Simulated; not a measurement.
**The substitutional impurity Ba_Al in AlN (F-43m) at charge 0**

How does the lattice of AlN (F-43m) respond to Ba_Al at charge 0, and which states lie at the filling edge? The model is a cell of 54 host atoms with 1 Al taken out and 1 Ba put in.

Calculated with an electronic-structure code; plane-wave PAW DFT, r2SCAN; relaxation and single points of a defect supercell.

## (1) The starting structure

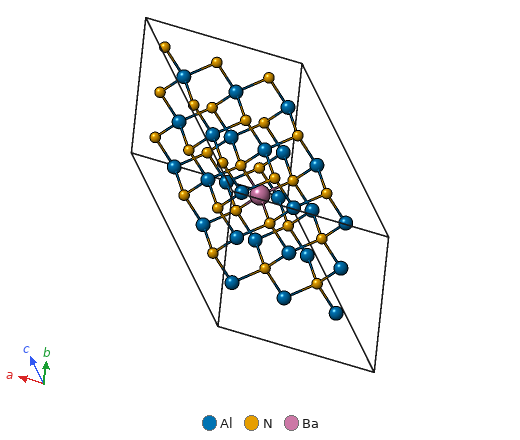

Start, viewed from a free direction; aluminium blue, nitrogen orange, barium pink.

The cell holds 54 atoms: 26 Al, 27 N and 1 Ba. Its edges and angles: a = 9.269 Å, b = 9.269 Å, c = 9.269 Å, α = 60.0°, β = 60.0°, γ = 60.0°. It derives from AlN (space group F-43m). Nearest the centre at fractional (0.333, 0.667, 0.667): Ba35 at 0.00 Å, N34 at 1.89 Å, N30 at 1.89 Å, N18 at 1.89 Å, N36 at 1.89 Å, Al23 at 3.09 Å, Al31 at 3.09 Å, Al5 at 3.09 Å.

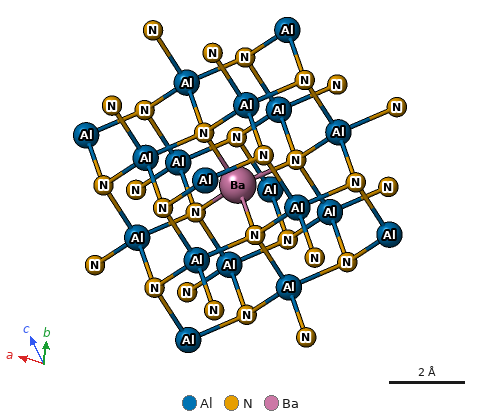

The atoms within 5 Å of the centre.

Coordinates:

```xyz
54
Lattice="0.0000 6.5542 6.5542 6.5542 0.0000 6.5542 6.5542 6.5542 0.0000" Properties=species:S:1:pos:R:3 pbc="T T T"
Al    0.0000    0.0000    0.0000
N     1.0924    1.0924    1.0924
Al    2.1847    2.1847    0.0000
N     3.2771    3.2771    1.0924
Al    4.3695    4.3695    0.0000
N     5.4618    5.4618    1.0924
Al    2.1847    0.0000    2.1847
N     3.2771    1.0924    3.2771
Al    4.3695    2.1847    2.1847
N     5.4618    3.2771    3.2771
Al    6.5542    4.3695    2.1847
N     7.6466    5.4618    3.2771
Al    4.3695    0.0000    4.3695
N     5.4618    1.0924    5.4618
Al    6.5542    2.1847    4.3695
N     7.6466    3.2771    5.4618
Al    8.7389    4.3695    4.3695
N     9.8313    5.4618    5.4618
Al    0.0000    2.1847    2.1847
N     1.0924    3.2771    3.2771
Al    2.1847    4.3695    2.1847
N     3.2771    5.4618    3.2771
Al    4.3695    6.5542    2.1847
N     5.4618    7.6466    3.2771
Al    2.1847    2.1847    4.3695
N     3.2771    3.2771    5.4618
Al    4.3695    4.3695    4.3695
N     5.4618    5.4618    5.4618
Al    6.5542    6.5542    4.3695
N     7.6466    7.6466    5.4618
Al    4.3695    2.1847    6.5542
N     5.4618    3.2771    7.6466
Al    6.5542    4.3695    6.5542
N     7.6466    5.4618    7.6466
Ba    8.7389    6.5542    6.5542
N     9.8313    7.6466    7.6466
Al    0.0000    4.3695    4.3695
N     1.0924    5.4618    5.4618
Al    2.1847    6.5542    4.3695
N     3.2771    7.6466    5.4618
Al    4.3695    8.7389    4.3695
N     5.4618    9.8313    5.4618
Al    2.1847    4.3695    6.5542
N     3.2771    5.4618    7.6466
Al    4.3695    6.5542    6.5542
N     5.4618    7.6466    7.6466
Al    6.5542    8.7389    6.5542
N     7.6466    9.8313    7.6466
Al    4.3695    4.3695    8.7389
N     5.4618    5.4618    9.8313
Al    6.5542    6.5542    8.7389
N     7.6466    7.6466    9.8313
Al    8.7389    8.7389    8.7389
N     9.8313    9.8313    9.8313
```

The host's dielectric constants go in as inputs: 4.64 for the electrons alone, 8.51 with the ions, computed on the host (DFPT, PBEsol, on the r2SCAN cell), and a cell off the functional's own equilibrium shifts the ionic part.

The cell's shortest repeat is 9.3 Å.

The total moment is held at 1 μB.

## (2) Relaxing the atoms, r2SCAN

Random displacements of about 0.05 Å break the site symmetry at the start, so that the relaxation can reach a distorted minimum if there is one. Forces are taken at one point at (¼, ¼, ¼). The electron count is odd, so at least one spin is unpaired; this run locks the moment at 1 μB.

The input, q0_M1.relax/input.yaml:

```yaml
crystal:
  lattice:
    - [0.0, 6.55418986, 6.55418986]
    - [6.55418986, 0.0, 6.55418986]
    - [6.55418986, 6.55418986, 0.0]
  atoms:
    - { symbol: Al, position: [0.0, 0.0, 0.0] }
    - { symbol: "N", position: [0.08333333, 0.08333333, 0.08333333] }
    - { symbol: Al, position: [0.0, 0.0, 0.33333333] }
    - { symbol: "N", position: [0.08333333, 0.08333333, 0.41666667] }
    - { symbol: Al, position: [0.0, 0.0, 0.66666667] }
    - { symbol: "N", position: [0.08333333, 0.08333333, 0.75] }
    - { symbol: Al, position: [0.0, 0.33333333, 0.0] }
    - { symbol: "N", position: [0.08333333, 0.41666667, 0.08333333] }
    - { symbol: Al, position: [0.0, 0.33333333, 0.33333333] }
    - { symbol: "N", position: [0.08333333, 0.41666667, 0.41666667] }
    - { symbol: Al, position: [0.0, 0.33333333, 0.66666667] }
    - { symbol: "N", position: [0.08333333, 0.41666667, 0.75] }
    - { symbol: Al, position: [0.0, 0.66666667, 0.0] }
    - { symbol: "N", position: [0.08333333, 0.75, 0.08333333] }
    - { symbol: Al, position: [0.0, 0.66666667, 0.33333333] }
    - { symbol: "N", position: [0.08333333, 0.75, 0.41666667] }
    - { symbol: Al, position: [0.0, 0.66666667, 0.66666667] }
    - { symbol: "N", position: [0.08333333, 0.75, 0.75] }
    - { symbol: Al, position: [0.33333333, 0.0, 0.0] }
    - { symbol: "N", position: [0.41666667, 0.08333333, 0.08333333] }
    - { symbol: Al, position: [0.33333333, 0.0, 0.33333333] }
    - { symbol: "N", position: [0.41666667, 0.08333333, 0.41666667] }
    - { symbol: Al, position: [0.33333333, 0.0, 0.66666667] }
    - { symbol: "N", position: [0.41666667, 0.08333333, 0.75] }
    - { symbol: Al, position: [0.33333333, 0.33333333, 0.0] }
    - { symbol: "N", position: [0.41666667, 0.41666667, 0.08333333] }
    - { symbol: Al, position: [0.33333333, 0.33333333, 0.33333333] }
    - { symbol: "N", position: [0.41666667, 0.41666667, 0.41666667] }
    - { symbol: Al, position: [0.33333333, 0.33333333, 0.66666667] }
    - { symbol: "N", position: [0.41666667, 0.41666667, 0.75] }
    - { symbol: Al, position: [0.33333333, 0.66666667, 0.0] }
    - { symbol: "N", position: [0.41666667, 0.75, 0.08333333] }
    - { symbol: Al, position: [0.33333333, 0.66666667, 0.33333333] }
    - { symbol: "N", position: [0.41666667, 0.75, 0.41666667] }
    - { symbol: Ba, position: [0.33333333, 0.66666667, 0.66666667] }
    - { symbol: "N", position: [0.41666667, 0.75, 0.75] }
    - { symbol: Al, position: [0.66666667, 0.0, 0.0] }
    - { symbol: "N", position: [0.75, 0.08333333, 0.08333333] }
    - { symbol: Al, position: [0.66666667, 0.0, 0.33333333] }
    - { symbol: "N", position: [0.75, 0.08333333, 0.41666667] }
    - { symbol: Al, position: [0.66666667, 0.0, 0.66666667] }
    - { symbol: "N", position: [0.75, 0.08333333, 0.75] }
    - { symbol: Al, position: [0.66666667, 0.33333333, 0.0] }
    - { symbol: "N", position: [0.75, 0.41666667, 0.08333333] }
    - { symbol: Al, position: [0.66666667, 0.33333333, 0.33333333] }
    - { symbol: "N", position: [0.75, 0.41666667, 0.41666667] }
    - { symbol: Al, position: [0.66666667, 0.33333333, 0.66666667] }
    - { symbol: "N", position: [0.75, 0.41666667, 0.75] }
    - { symbol: Al, position: [0.66666667, 0.66666667, 0.0] }
    - { symbol: "N", position: [0.75, 0.75, 0.08333333] }
    - { symbol: Al, position: [0.66666667, 0.66666667, 0.33333333] }
    - { symbol: "N", position: [0.75, 0.75, 0.41666667] }
    - { symbol: Al, position: [0.66666667, 0.66666667, 0.66666667] }
    - { symbol: "N", position: [0.75, 0.75, 0.75] }
  host:
    repeats: [3, 3, 3]
    atoms:
      - { symbol: Al, position: [0.0, 0.0, 0.0] }
      - { symbol: "N", position: [0.25, 0.25, 0.25] }
basis:
  ecutwfc: 500
  xc_grid: 2
hamiltonian:
  xc: r2scan
  pseudopotentials: { kind: paw, paw: { folder: soft_1 } }
kpoints:
  mp_grid: { grid: [1, 1, 1], shift: [0.25, 0.25, 0.25] }
magnetization:
  spin_polarized: true
  initial_magnetization: 1
  spin_locking: { lock_magnetization: hard }
scf:
  occupations: { method: fixed }
  max_iter: 60
output:
  forces: true
  charged_corrections:
    epsilon: 4.64
    static_epsilon: 8.51
    defect_position: [0.333333, 0.666667, 0.666667]
relax:
  f_tol: 0.02
  max_steps: 80
  random_displacement: { amplitude: 0.05, seed: 8278 }
checkpoint:
  write: "../q0_M1.relax.run"
  compress: false
  write_wavefunctions: true
  write_every: 100000
```

Run with:

```console
> dft run input.yaml --threads 4 --pin off --max-ram 7536MiB --backend cpu --events-out ev --progress --plain --runs-dir out
```

Numbers of over 12 decimals in the logs are rounded to 6 here.

Log:

```text
[... repeated set-up lines and file paths are left out, and long positions are rounded to six places ...]
Warning: This run holds its total moment fixed (magnetization.spin_locking.lock_magnetization: hard) and mixes its density by anderson or broyden (scf.mixing.algorithm, typed or taken by auto). [...]
Engine: dft, aarch64-unknown-linux-gnu
Pseudopotentials: kind: paw
Pseudopotential: Al, paw, valence charge 3, recommended cutoff 500 eV (meta_gga), soft_1/Al.paw
Pseudopotential: N, paw, valence charge 5, recommended cutoff 500 eV (meta_gga), soft_1/N.paw
Pseudopotential: Ba, paw, valence charge 10, recommended cutoff 500 eV (meta_gga), soft_1/Ba.paw
Functional definition: r2SCAN
  parameter k0 = 0.174
  parameter k1 = 0.065
  parameter a1 = 4.9479
  exchange = r2scan_x(k0 = k0, k1 = k1, a1 = a1)
  correlation = r2scan_c
Crystal: 54 atoms, lattice volume = 563.102 Å³
Basis set: ecut = 500 eV, 14331 PW (Γ), exchange–correlation on 144×144×144 points (8 copies of the dense FFT grid, shifted against one another)
Bands: 166, of which v1, the nominal top of the filled ones, is band 112 counted from 1 (111 counted from 0)
Symmetry: 1 space group operations
k-points: 1
Non-local potential: Al, projectors of the file, l = 0: 2, l = 1: 2, l = 2: 1
Non-local potential: N, projectors of the file, l = 0: 2, l = 1: 2, l = 2: 1
Non-local potential: Ba, projectors of the file, l = 0: 3, l = 1: 2, l = 2: 2, l = 3: 2
PAW form: soft (Blöchl's): semilocal exchange-correlation on the pseudo side does not see the compensation charge
PAW frozen core: Al, regenerated for the run's functional (the file was generated under x = pbe(κ = 0.804, μ = 0.219515), c = pbe(β = 0.066725))
PAW frozen core: N, regenerated for the run's functional (the file was generated under x = pbe(κ = 0.804, μ = 0.219515), c = pbe(β = 0.066725))
PAW frozen core: Ba, regenerated for the run's functional (the file was generated under x = pbe(κ = 0.804, μ = 0.219515), c = pbe(β = 0.066725))
PAW one-centre angular grid: Al, 302 points (default); XC on 160 Gauss nodes
PAW one-centre angular grid: N, 302 points (default); XC on 160 Gauss nodes
PAW one-centre angular grid: Ba, 302 points (default); XC on 160 Gauss nodes
Initial density: superposition of atomic densities (chi_scale 0.1, normalization cell, long waves kept (reshape's long-wave potential 0.14 eV rms))
Starting moments: Σ|m| = 1 μB on 54 of 54 sites
Initial wavefunctions: pseudopotential atomic-orbital guess
Functional: x = r2scan, c = r2scan; τ floored in thin density (d = 2e-4 eV/Å³)
SCF iter   1: F=—  HF=-30506.453009 eV  |F-HF|=—  |Δ(HF+E_count)|=         —  Δρ=7.03e-2 (↑7.03e-2 ↓6.94e-2)  dr2=1.63e2  dr2_τ=3.96e0  dr2_m=1.23e-1  M=1.000 μB ∫|m|=1.011 μB  β_m=1.20  ethr=3.10e-3  ⟨swp⟩=5.0  Hψ=1150  notcnv=0  defer=100
preconditioner: auto → Resta (q_TF=auto, 2.338 Å⁻¹)  ε∞=3.4  [insulator: Δε(μ)=0.088 eV  Ē_g=15.072 eV  n_scr=112 (ndim 8)  ℏωp=23.3 eV  f_vac=0.000  ε∞_Penn≈3.4]
spin=Collinear: Resta preconditioning applied to the charge; magnetization (m = ρ↑ − ρ↓) channel mixes plain (no charge-response kernel on spin).
SCF iter   2: F=—  HF=-30475.535259 eV  |F-HF|=—  |Δ(HF+E_count)|=    3.09e1  Δρ=3.77e-2 (↑3.71e-2 ↓3.77e-2)  dr2=4.37e1  dr2_τ=3.37e-1  dr2_m=2.70e-1  M=1.000 μB ∫|m|=1.243 μB  β_m=1.20  ethr=3.10e-3  ⟨swp⟩=3.0  Hψ=586  notcnv=0  defer=103  κ⁻¹=1.0e0(r=1)
SCF iter   3: F=—  HF=-30469.360945 eV  |F-HF|=—  |Δ(HF+E_count)|=    6.17e0  Δρ=1.93e-2 (↑1.93e-2 ↓1.86e-2)  dr2=5.54e0  dr2_τ=7.27e-2  dr2_m=1.52e-1  M=1.000 μB ∫|m|=1.343 μB  β_m=1.20  ethr=3.10e-3  ⟨swp⟩=3.0  Hψ=585  notcnv=0  defer=104  κ⁻¹=9.9e-2(r=2)
SCF iter   4: F=—  HF=-30470.004564 eV  |F-HF|=—  |Δ(HF+E_count)|=   6.44e-1  Δρ=1.29e-2 (↑1.29e-2 ↓1.28e-2)  dr2=1.95e0  dr2_τ=2.75e-2  dr2_m=3.78e-3  M=1.000 μB ∫|m|=1.214 μB  β_m=1.20  ethr=2.49e-3  ⟨swp⟩=2.0  Hψ=353  notcnv=0  defer=104  κ⁻¹=9.6e-3(r=3)
SCF iter   5: F=—  HF=-30470.155439 eV  |F-HF|=—  |Δ(HF+E_count)|=   1.51e-1  Δρ=4.71e-3 (↑4.61e-3 ↓4.71e-3)  dr2=2.65e-1  dr2_τ=4.55e-3  dr2_m=3.27e-3  M=1.000 μB ∫|m|=1.172 μB  β_m=1.20  ethr=8.75e-4  ⟨swp⟩=2.0  Hψ=349  notcnv=0  defer=105  κ⁻¹=2.8e-3(r=4)
SCF iter   6: F=—  HF=-30470.198026 eV  |F-HF|=—  |Δ(HF+E_count)|=   4.26e-2  Δρ=1.30e-3 (↑1.30e-3 ↓1.19e-3)  dr2=2.74e-2  dr2_τ=3.75e-4  dr2_m=1.03e-3  M=1.000 μB ∫|m|=1.166 μB  β_m=1.20  ethr=1.19e-4  ⟨swp⟩=2.0  Hψ=356  notcnv=0  defer=105  κ⁻¹=3.2e-4(r=5)
SCF iter   7: F=—  HF=-30470.203184 eV  |F-HF|=—  |Δ(HF+E_count)|=   5.16e-3  Δρ=6.52e-4 (↑6.22e-4 ↓6.52e-4)  dr2=5.61e-3  dr2_τ=7.95e-5  dr2_m=1.11e-4  M=1.000 μB ∫|m|=1.173 μB  β_m=1.20  ethr=1.23e-5  ⟨swp⟩=3.0  Hψ=461  notcnv=0  defer=105  κ⁻¹=6.5e-5(r=6)
SCF iter   8: F=—  HF=-30470.204205 eV  |F-HF|=—  |Δ(HF+E_count)|=   1.02e-3  Δρ=3.30e-4 (↑3.25e-4 ↓3.30e-4)  dr2=1.31e-3  dr2_τ=2.32e-5  dr2_m=2.17e-5  M=1.000 μB ∫|m|=1.172 μB  β_m=1.20  ethr=2.52e-6  ⟨swp⟩=2.0  Hψ=457  notcnv=0  defer=105  κ⁻¹=7.4e-6(r=7)
SCF iter   9: F=—  HF=-30470.204640 eV  |F-HF|=—  |Δ(HF+E_count)|=   4.35e-4  Δρ=1.32e-4 (↑1.32e-4 ↓1.31e-4)  dr2=2.53e-4  dr2_τ=3.02e-6  dr2_m=6.78e-6  M=1.000 μB ∫|m|=1.168 μB  β_m=1.20  ethr=5.89e-7  ⟨swp⟩=2.0  Hψ=459  notcnv=0  defer=105  κ⁻¹=1.4e-6(r=8)
[...]
relax step   6: F+E_penalty+E_count = -30481.30406576 eV  Δ(F+E_penalty+E_count) = +5.492e-2 eV  max|allowed force component| = 8.584e-1 eV/Å  Δτ_max = 0.2000 Å  (9 SCF iters, dr2 threshold 1.71e-5 eV, rejected (line search))
relax step   7: F+E_penalty+E_count = -30481.39955052 eV  Δ(F+E_penalty+E_count) = -4.056e-2 eV  max|allowed force component| = 2.231e-1 eV/Å  Δτ_max = 0.0591 Å  (12 SCF iters, accepted)
relax step   8: F+E_penalty+E_count = -30481.38808405 eV  Δ(F+E_penalty+E_count) = +1.147e-2 eV  max|allowed force component| = 3.115e-1 eV/Å  Δτ_max = 0.0420 Å  (8 SCF iters, dr2 threshold 8.28e-6 eV, rejected (line search))
relax step   9: F+E_penalty+E_count = -30481.40209446 eV  Δ(F+E_penalty+E_count) = -2.544e-3 eV  max|allowed force component| = 4.084e-2 eV/Å  Δτ_max = 0.0204 Å  (11 SCF iters, accepted)
[...]
relax step  10: F+E_penalty+E_count = -30481.40235014 eV  Δ(F+E_penalty+E_count) = -2.557e-4 eV  max|allowed force component| = 9.832e-3 eV/Å  Δτ_max = 0.0041 Å  (8 SCF iters, accepted)
NSCF: frozen V_eff on 1 k-points
the band table was solved once a step of the walk had ended and its energy, with any forces and stress, was formed, with the checks that follow a solve (1904 applications of the Hamiltonian). They found nothing against the state; [...]
iter 1 solved again at ethr=5.46e-12 eV; its pass at ethr=3.10e-3 eV (dr2=1.22e-8 eV) is discarded
SCF iter   1: F=—  HF=-30481.402350 eV  |F-HF|=—  |Δ(HF+E_count)|=         —  Δρ=1.07e-6 (↑8.49e-7 ↓1.07e-6)  dr2=1.22e-8  dr2_τ=3.80e-10  dr2_m=1.15e-9  M=1.000 μB ∫|m|=1.201 μB  β_m=1.20  ethr=5.46e-12  ⟨swp⟩=1.0  Hψ=922  notcnv=0
SCF iter   2: F=-30481.402350 eV  HF=-30481.402350 eV  |F-HF|=3.71e-10  |Δ(HF+E_count)|=   3.86e-9  Δρ=6.99e-7 (↑5.59e-7 ↓6.99e-7)  dr2=6.93e-9  dr2_τ=7.57e-11  dr2_m=1.52e-10  M=1.000 μB ∫|m|=1.201 μB  ethr=5.46e-12  ⟨swp⟩=3.0  Hψ=752  notcnv=0
SCF 11 converged in 2 iterations: F = -30481.402350 eV  dr2 = 6.93e-9
NSCF: frozen V_eff on 1 k-points
the band table was solved once a step of the walk had ended and its energy, with any forces and stress, was formed, with the checks that follow a solve (1285 applications of the Hamiltonian). They found nothing against the state; [...]
SCF converged after 2 iterations
Stability not checked: this state was not tested for a lower state beside it, because the mixer in use, unlike msr1, does not test its closes by its own steps (another_mixer; see scf.mixing.algorithm and scf.lower_state_search)
Magnetization: 1.0000 μB (112.0000 up, 111.0000 down)
Absolute magnetization: 1.2041 μB (∫|ρ↑−ρ↓|, with the PAW one-centre terms)
Spin contamination: 0.0071 ħ² per cell (⟨S²⟩ above its minimum at these occupations)
Per-site moments (μB) at R_I (Å): [(3.751130764721705e-5, 0.779009), (-0.000126582, 0.780574), (4.177270453186862e-5, 0.779265), [... 51 left out ...]
Free energy (F): -30481.402350 eV
Harris-Foulkes:  -30481.402350 eV  (|F-HF|=3.71e-10)
Internal energy: -30481.402350 eV  (E = F + TS)
E sigma→0 (E₀):  -30481.402350 eV
Fermi energy:    8.385331 (↑ 8.385331, ↓ 8.295293) eV
--- Per-component energies (eV) ---
  E_band       = 378.376417
  E_kinetic    = 4433.282157
  E_local      = -5834.091418  (includes V_loc(G=0)·N_el)
  E_nonlocal   = 1268.776192
  E_hartree    = 2172.903376
  E_xc         = -2756.688969
  E_vxc        = -3301.311189  (∫ρ·V_xc dr)
  E_paw        = -21090.052432  (= ΣΔE_a)
  E_vpaw       = -709.546621  (= ΣTr[D̂ρ^β])
  E_aug_tail   = -0.000192  (compensation charges beyond the density's cutoff)
  E_vtau       = 175.460542  (kinetic-family band-sum trace: ∫τ·v_τ [+ j·A + Jᵃ·Aᵃ] dr)
  E_ewald      = -8673.240423
  E_core_change = -2.290641  (= ΣΔE_core)
  E_smearing   = -0.000000  (= −TS)
  E_closure    = -0.000000  (closes the sum)
  Σ components = -30481.402350   (vs F -30481.402350, Δ=0.00e0)
--- Forces (eV/Å), atoms counted from 1 ---
  atom   1  Al     0.00044515    -0.00020548     0.00011159
  atom   2  N     -0.00033505     0.00078094     0.00127547
  [... 2 atoms left out ...]
  atom   5  Al    -0.00810742     0.00265459    -0.00412153
  [... 7 atoms left out ...]
  atom  13  Al    -0.00795712    -0.00391050     0.00214062
  [... 4 atoms left out ...]
  atom  18  N      0.00318489    -0.00427477    -0.00244671
  [... 4 atoms left out ...]
  atom  23  Al     0.00100146    -0.00067059    -0.00016740
  [... 6 atoms left out ...]
  atom  30  N     -0.00742306     0.00085492    -0.00431961
  atom  31  Al    -0.00035736    -0.00071244    -0.00043670
  [... 2 atoms left out ...]
  atom  34  N     -0.00836174    -0.00688528     0.00110040
  atom  35  Ba     0.00716625    -0.00353947    -0.00921703
  atom  36  N     -0.00074659    -0.00137105    -0.00131242
  [... 16 atoms left out ...]
  atom  53  Al     0.00086755     0.00502361     0.00476841
  [... 1 atom left out ...]
  max |Σ_I F_I| component: 3.42e-2 eV/Å
--- Band table (eV) ---
  k-point 0 ↑: bands = ["-17.7568", "-8.5237", "-8.1560", "-7.7192", [... 158 left out ...] "18.6918", "18.6960", "18.7804", "18.8295"]
  k-point 0 ↓: bands = ["-17.6565", "-8.4300", "-7.7833", "-7.6058", [... 158 left out ...] "18.7131", "18.7170", "18.7884", "18.8492"]
--- Relaxed structure (10 steps of the walk, 8 accepted, 0 SCFs on fresh bases) ---
  F+E_penalty+E_count = -30481.40235014 eV   max|allowed force component| = 9.832e-3 eV/Å
  atoms:
    - { symbol: Al, position: [0.000547, -0.001055, -4.736850579691276e-5] }
    - { symbol: N, position: [0.083695, 0.082875, 0.083904] }
    [... 2 atoms left out ...]
    - { symbol: Al, position: [-0.013135, 0.014636, 0.666580] }
    [... 7 atoms left out ...]
    - { symbol: Al, position: [-0.013028, 0.665467, 0.015684] }
    [... 4 atoms left out ...]
    - { symbol: N, position: [0.000714, 0.778389, 0.779617] }
    [... 4 atoms left out ...]
    - { symbol: Al, position: [0.337164, 0.000214, 0.667303] }
    [... 6 atoms left out ...]
    - { symbol: N, position: [0.437701, 0.370374, 0.762297] }
    - { symbol: Al, position: [0.337174, 0.666311, 0.001152] }
    [... 2 atoms left out ...]
    - { symbol: N, position: [0.437999, 0.761406, 0.370913] }
    - { symbol: Ba, position: [0.299298, 0.672941, 0.673206] }
    - { symbol: N, position: [0.431475, 0.761351, 0.762300] }
    [... 16 atoms left out ...]
    - { symbol: Al, position: [0.667696, 0.666229, 0.667213] }
    [... 1 atom left out ...]
```

Wall time 3.5 min (4 threads of Arm Neoverse V1, shared host); peak memory 1.9 GiB.

(Part 1 of 2 ends here.)

[Logs are printed without paths, hosts, clocks, repeated set-up lines and the standing remarks that a program may print on its own settings, such as how far it seeks lower states.]

[Hosts, paths, dates, database ids (printed as entryN), source tags and the programs' standing remarks are cut or masked in the printed files.]

[A defect's name tells the site on which it was built; relaxed atoms can leave that site.]

[For some hosts the program warned that the k-mesh of the response run may be too coarse for force constants and the static dielectric constant; such warnings are not shown here.]
